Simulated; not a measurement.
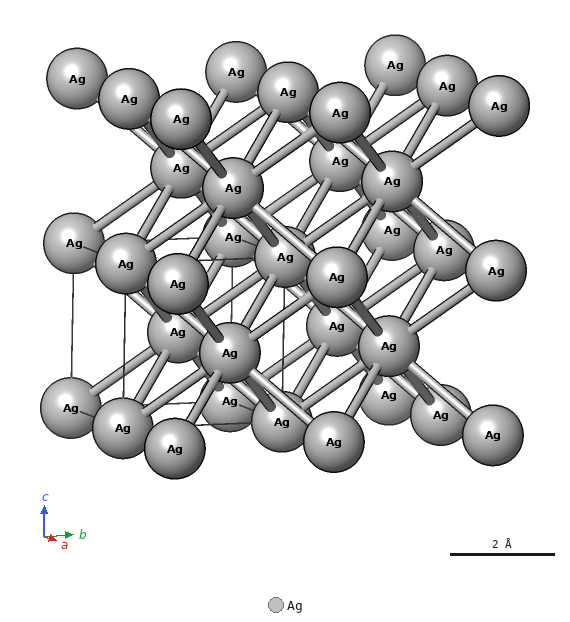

**Figure 1.** The input geometry (ball-and-stick view of the cell of the calculation, repeated 2 × 2 × 2, seen slightly off an axis).

# Single-point calculation of Ag

System: Ag (2 atoms in the cell).
Method: DFT, PBEsol, plane waves, PAW, no spin polarisation.

The structure derives from a Materials Project entry.

Input
```yaml
crystal:
  lattice:
    - [3.2251146552, 0.0, 0.0]
    - [0.0, 3.2251146552, 0.0]
    - [0.1935068793, 0.0, 3.2251146552]
  atoms:
    - { symbol: Ag, position: [0.0, 0.0, 0.0] }
    - { symbol: Ag, position: [0.5, 0.5, 0.5] }
basis:
  ecutwfc: 420
kpoints:
  mp_grid: { grid: [8, 8, 8] }
hamiltonian:
  xc: pbesol
scf:
  occupations: { method: gaussian, width: 0.1 }
output:
  forces: true
  eigenvalues: true
  stress: true
```

Machine: 1 thread of Intel Xeon @ 2.50GHz (Skylake/Cascade Lake), 64 GiB of memory available, shared host.

Launched with:
```bash
dft run input.yaml --threads 1 --pin off --max-ram 2560MiB --backend cpu --events-out ev --progress --plain --runs-dir out
```

The program's output
```
Engine: dft, x86_64-unknown-linux-gnu
Pseudopotentials: kind: paw
Pseudopotential: Ag, paw, valence charge 19, recommended cutoff 420 eV (normal), Ag.paw
Functional definition: PBEsol
  exchange = pbesol_x
  correlation = pbesol_c
Crystal: 2 atoms, lattice volume = 33.546 Å³
Basis set: ecut = 420 eV, 667 PW (Γ), exchange–correlation on 48×48×48 points (8 copies of the dense FFT grid, shifted against one another)
Bands: 23, of which v1, the nominal top of the filled ones, is band 19 counted from 1 (18 counted from 0)
Symmetry: 8 space group operations
Space group: C2/m (ITA 12), of the structure as read, at distance tolerance 3.2e-5 Å
k-points: 170 of 512
Non-local potential: Ag, projectors of the file, l = 0: 3, l = 1: 2, l = 2: 2, l = 3: 1
PAW form: soft (Blöchl's): semilocal exchange-correlation on the pseudo side does not see the compensation charge
PAW frozen core: Ag, regenerated for the run's functional, and the local potential with it (the file was generated under x = pbe(κ = 0.804, μ = 0.2195149727645171), c = pbe(β = 0.06672455060314922))
PAW one-centre angular grid: Ag, 590 points (default); XC on 64 Gauss nodes
Initial density: superposition of atomic densities (neutral atoms: chi_scale 0, normalization atom), corrected by the library's trained network
Initial wavefunctions: pseudopotential atomic-orbital guess
Functional: x = pbesol(κ = 0.804, μ = 0.12345679012345678), c = pbesol(β = 0.046)
SCF iter   1: F=—  HF=-15044.411074 eV  |F-HF|=—  |Δ(HF+E_count)|=         —  Δρ=1.09e-2  dr2=3.68e-2  ethr=1.77e-3  ⟨swp⟩=4.6  Hψ=14122  notcnv=0
preconditioner: auto → Kerker (q_TF=auto, 2.786 Å⁻¹)  [metal: Δε(μ)=0.023 eV  Ē_g=11.262 eV  σ=0.100 eV  W_gap=0.13  n_scr=16 (ndim 8)  ℏωp=30.1 eV  f_vac=0.000  D(μ)=0.77/eV (n_scr^D=6)]
SCF iter   2: F=—  HF=-15044.401459 eV  |F-HF|=—  |Δ(HF+E_count)|=   9.62e-3  Δρ=2.90e-3  dr2=2.67e-3  ethr=9.69e-5  ⟨swp⟩=2.4  Hψ=7467  notcnv=0
SCF iter   3: F=—  HF=-15044.400698 eV  |F-HF|=—  |Δ(HF+E_count)|=   7.61e-4  Δρ=1.13e-3  dr2=2.43e-4  ethr=7.03e-6  ⟨swp⟩=2.4  Hψ=5307  notcnv=0
SCF iter   4: F=—  HF=-15044.400655 eV  |F-HF|=—  |Δ(HF+E_count)|=   4.26e-5  Δρ=1.75e-4  dr2=5.14e-6  ethr=6.39e-7  ⟨swp⟩=3.0  Hψ=7556  notcnv=0
SCF iter   5: F=—  HF=-15044.400644 eV  |F-HF|=—  |Δ(HF+E_count)|=   1.16e-5  Δρ=3.67e-5  dr2=4.27e-7  ethr=1.35e-8  ⟨swp⟩=3.0  Hψ=7908  notcnv=0
SCF iter   6: F=-15044.400644 eV  HF=-15044.400644 eV  |F-HF|=2.73e-11  |Δ(HF+E_count)|=   4.50e-8  Δρ=4.36e-6  dr2=4.25e-9  ethr=2.63e-10  ⟨swp⟩=4.9  Hψ=14318  notcnv=0
SCF 1 converged in 6 iterations: F = -15044.400644 eV  dr2 = 4.25e-9
  greatest PAW one-centre occupation: 1.001 electrons in one spin orbital (limit 2), on the Ag atom at site 1 (counted from 0), in its partial waves of l = 0
SCF converged after 6 iterations
Free energy (F): -15044.400644 eV
Harris-Foulkes:  -15044.400644 eV  (|F-HF|=2.73e-11)
Internal energy: -15044.396610 eV  (E = F + TS)
E sigma→0 (E₀):  -15044.398627 eV
Entropy (-TS):   -0.004034 eV (-2.017 meV/atom)
Fermi energy:    17.637244 eV
--- Per-component energies (eV) ---
  E_band       = -461.131723
  E_kinetic    = 1054.960780
  E_local      = -4339.740672  (includes V_loc(G=0)·N_el)
  E_nonlocal   = 164.945073
  E_hartree    = 1974.951435
  E_xc         = -367.600860
  E_vxc        = -469.054313  (∫ρ·V_xc dr)
  E_paw        = -7668.960921  (= ΣΔE_a)
  E_vpaw       = -822.144412  (= ΣTr[D̂ρ^β])
  E_aug_tail   = 0.000582  (compensation charges beyond the density's cutoff)
  E_ewald      = -5863.597505
  E_core_change = 0.645478  (= ΣΔE_core)
  E_smearing   = -0.004034  (= −TS)
  E_closure    = -0.000000  (closes the sum)
  Σ components = -15044.400644   (vs F -15044.400644, Δ=0.00e0)
--- Forces (eV/Å), atoms counted from 1 ---
  atom   1  Ag     0.00000000     0.00000000    -0.00000000
  atom   2  Ag     0.00000000     0.00000000     0.00000000
  max |Σ_I F_I| component: 7.89e-30 eV/Å
--- Stress (GPa, compression-positive) ---
       -0.077678       0.000000      -3.025431
        0.000000       0.311406       0.000000
       -3.025431       0.000000       0.344781
  P = ⅓ Tr σ = 0.1928 GPa (1.928 kbar)
--- Band table (eV; the first three rows and the last of 170) ---
  k-point 0: bands = ["-74.3572", "-74.3183", "-37.9409", "-37.9028", "-37.8587", "-37.7616", "-37.7594", "-37.7567", "9.5850", "11.0782", "11.1061", "12.3321", "12.5738", "12.8678", "14.0082", "14.0335", "14.5936", "14.7916", "15.0060", "24.3898", "24.4447", "24.5497", "30.6469"]
  k-point 1: bands = ["-74.3556", "-74.3197", "-37.9356", "-37.8971", "-37.8564", "-37.7703", "-37.7646", "-37.7618", "9.8467", "11.1851", "11.2388", "12.3899", "12.5893", "12.8984", "13.9028", "14.0602", "14.4590", "14.5857", "14.8370", "22.8742", "24.9686", "25.0139", "30.8342"]
  k-point 2: bands = ["-74.3510", "-74.3235", "-37.9202", "-37.8811", "-37.8488", "-37.7949", "-37.7797", "-37.7752", "10.5773", "11.4817", "11.5905", "12.5461", "12.6514", "13.0193", "13.5663", "14.0615", "14.1003", "14.1973", "14.4806", "20.1864", "26.3874", "26.3877", "30.7543"]
  k-point 169: bands = ["-74.3347", "-74.3347", "-37.8690", "-37.8690", "-37.8505", "-37.8505", "-37.8281", "-37.8281", "12.2658", "12.2658", "12.2732", "12.2732", "12.2817", "12.2817", "14.1479", "14.1479", "14.1547", "14.1547", "23.0083", "23.0083", "23.6322", "23.6322", "24.3435"]
```

Summary

```csv
quantity,value
outcome,converged
space group (tolerance 0.01 Å),Fmmm (69)
electrons treated,38
free energy,−15044.4006 eV
Fermi energy,17.637 eV
gap on the k-point mesh,none (metallic)
pressure,0.19 GPa
largest force (length of the vector),under 0.001 eV/Å
wall time,5.1 s
peak memory,0.42 GiB
```

Settings chosen away from the usual ones: kpoints.mp_grid.grid set to [8, 8, 8] (from [16, 16, 16]). These settings are looser than, or depart from, a standard set-up, so the numbers are not reference values for this system.
